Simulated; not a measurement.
# TlBr (Pm-3m): birefringence under uniaxial strain

Cubic TlBr (Pm-3m) is strained along the cube axis z = [001] with x and y held fixed, and the static electronic response is computed along x and z.

Cell: a, b, c = 3.980, 3.980, 3.980 Å (primitive vectors), 2 atoms.

Method: PBEsol, independent particles, k-mesh 6×6×6 with interpolation inside its cells, Gaussian parameter 0.1 eV.

Launch of the response step: `dft run input.yaml --threads 4 --pin off --max-ram 8192MiB --backend cpu --events-out ev --progress --plain --runs-dir out`. The series took 41 s in all, on 4 threads of Intel(R) Xeon(R) Processor @ 2.70GHz, with other jobs on the host.

```
strain along z (%)  ε∞ along x  ε∞ along z  ε_z − ε_x
              -2.0      7.0357      7.0072    -0.0285
              -1.0      6.9489      6.9330    -0.0159
              +0.0      6.8660      6.8660    +0.0000
              +1.0      6.7868      6.8051    +0.0183
              +2.0      6.7109      6.7504    +0.0395
              +3.0           ?           ?          ?
```

To first order the splitting is linear in the strain, ε_z − ε_x = −ε² (p₁₁ − p₁₂) · strain.

Working, on the rows shown:

| x = strain | y = ε_z − ε_x |
| --- | --- |
| -0.02 | -0.0285 |
| -0.01 | -0.0159 |
| 0 | 0 |
| 0.01 | 0.0183 |
| 0.02 | 0.0395 |

Means: x̄ = 0, ȳ = 0.00268. Σ(x − x̄)(y − ȳ) = 0.001702, Σ(x − x̄)² = 0.001. Slope = 0.001702 / 0.001 = 1.702; intercept = ȳ − slope · x̄ = 0.00268. The line misses the rows shown by at most 0.0029.

Question: Predict the last column of the withheld row from the fit.

Answer: At x = 0.03 the line gives y = 0.05374. The run gave +0.0617, so the extrapolation is off by 0.008, 9 % of the range in the table. Beyond its data the fit drifts from the curve.

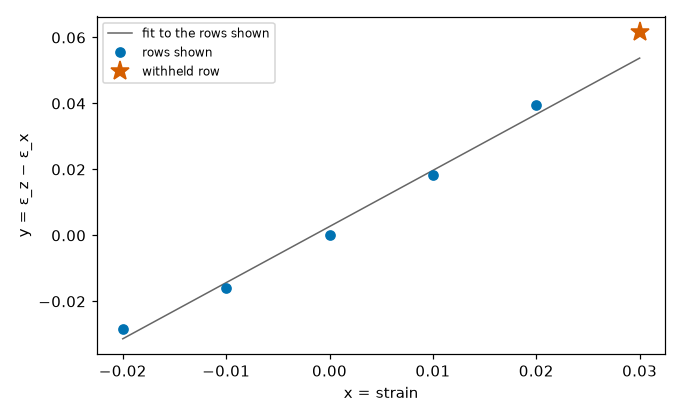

Between the rows on either side of x = 0 the slope is (0.0183 − -0.0159) / (0.01 − (-0.01)) = 1.71. So p₁₁ − p₁₂ = −1.71 / 6.87² = -0.036, and 1 % of strain gives n_z − n_x = +0.0033. These are long-wavelength values at fixed fractional positions; over small gaps they hang strongly on the gap. Excitons are left out and so are local fields. Spin-orbit coupling is left out.

[Logs are printed without paths, hosts, clocks, repeated set-up lines and the standing remarks that a program may print on its own settings, such as how far it seeks lower states.]
